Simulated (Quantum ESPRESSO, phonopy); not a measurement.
## NaI: zero-point energy against volume, fitted and tested on a withheld row

System: NaI, 1 Na and 1 I in the cell, space group Fm-3m. From the study “NaI (Fm-3m): a volume series of phonon spectra”.

Method: DFT LDA, scalar-relativistic, plane waves, GBRV ultrasoft pseudopotentials (Quantum ESPRESSO 7.5). Settings shared by all rows: cutoff 45 Ry. The supercell is 7.4 Å across at its narrowest and was not tested against a larger one: only its own wavevectors are exact, and acoustic branches between them, with the entropy at low temperature, can be off.

Computed values, one withheld:

```
volume (Å³/atom)  zero-point energy (meV/atom)
          29.786                        19.260
          30.247                        18.725
          30.707                             ?
          31.168                        17.715
          31.628                        17.210
          32.243                        16.575
```

Choose a law, fit it, and give the withheld zero-point energy (volume = 30.707 Å³/atom).

**Law.** The zero-point energy is half the sum of ħω, so with a mean Grüneisen parameter its logarithm is a straight line in u = ln(V/31.168). In symbols, ln E_zp = c0 + c1 u, with zero-point energy in meV/atom.

**Fit.** Least squares on 5 rows: the means are -0.0053576 for u and 2.88314 for ln E_zp; the sums about the means are Sxx = 0.00417755 and Sxy = -0.00790047. So c1 = Sxy/Sxx = -1.89117 and c0 = 2.88314 − c1 × (-0.0053576) = 2.87301.

```
volume (Å³/atom)          u  ln E_zp  computed      fit  computed − fit
          29.786  -0.045353   2.9580    19.260  19.2744         -0.0144
          30.247  -0.029995   2.9299    18.725  18.7227          0.0023
          31.168          0   2.8744    17.715  17.6902          0.0248
          31.628   0.014651   2.8455    17.210  17.2068          0.0032
          32.243   0.033909   2.8079    16.575  16.5914         -0.0164
```

The slope gives a mean γ = −c1 = 1.89, weighted by frequency.

**Prediction.** At volume = 30.707 Å³/atom, u = -0.014901, the fit gives ln E_zp = 2.9012, so the law predicts 18.1958 meV/atom. The computed value is 18.210 meV/atom, 0.0142 above the prediction (0.1 % of it). The row lies between fitted rows, so this is an interpolation.

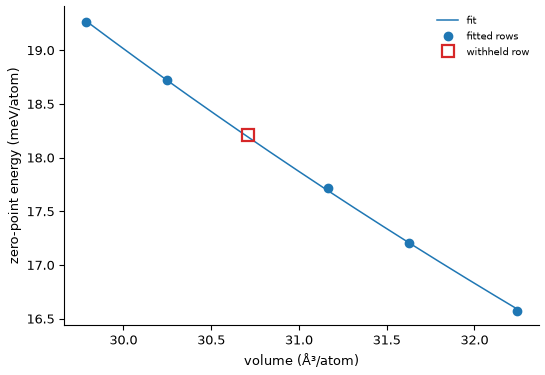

The rows, the fitted law and the withheld row.

Measured cost of this study's runs, whether or not they are used above (LDA, NaI, cutoff 45 Ry), on shared hosts:

| program | run | atoms | k-mesh | supercell | hardware | runs | wall time |
| --- | --- | --- | --- | --- | --- | --- | --- |
| Quantum ESPRESSO's pw.x | SCF | 2 | 6×6×6 | – | 8 MPI ranks of Arm Neoverse N1 | 7 | 3.6 to 4.6 s each |
| Quantum ESPRESSO's pw.x | cell relaxation | 2 | 6×6×6 | – | 8 MPI ranks of Arm Neoverse N1 | 1 | 23 s |
| Quantum ESPRESSO's ph.x | phonons by linear response | 2 | 6×6×6 | – | 8 MPI ranks of Arm Neoverse N1 | 6 | 67 to 77 s each |
| Quantum ESPRESSO's pw.x | SCF | 16 in the unit cell | 3×3×3 | 2×2×2 | 4 MPI ranks of Arm Neoverse N1 | 7 | 3.2 to 4.5 min each |

Each time is that of one step. Some steps read the files of earlier runs, which need not all be listed here.

[Logs are printed without paths, hosts, clocks, repeated set-up lines and the standing remarks that a program may print on its own settings, such as how far it seeks lower states.]

[Hosts, paths, dates, database ids (printed as entryN), source tags and the programs' standing remarks are cut or masked in the printed files.]

[A step with changed settings may run another functional than the one named; its input shows which.]
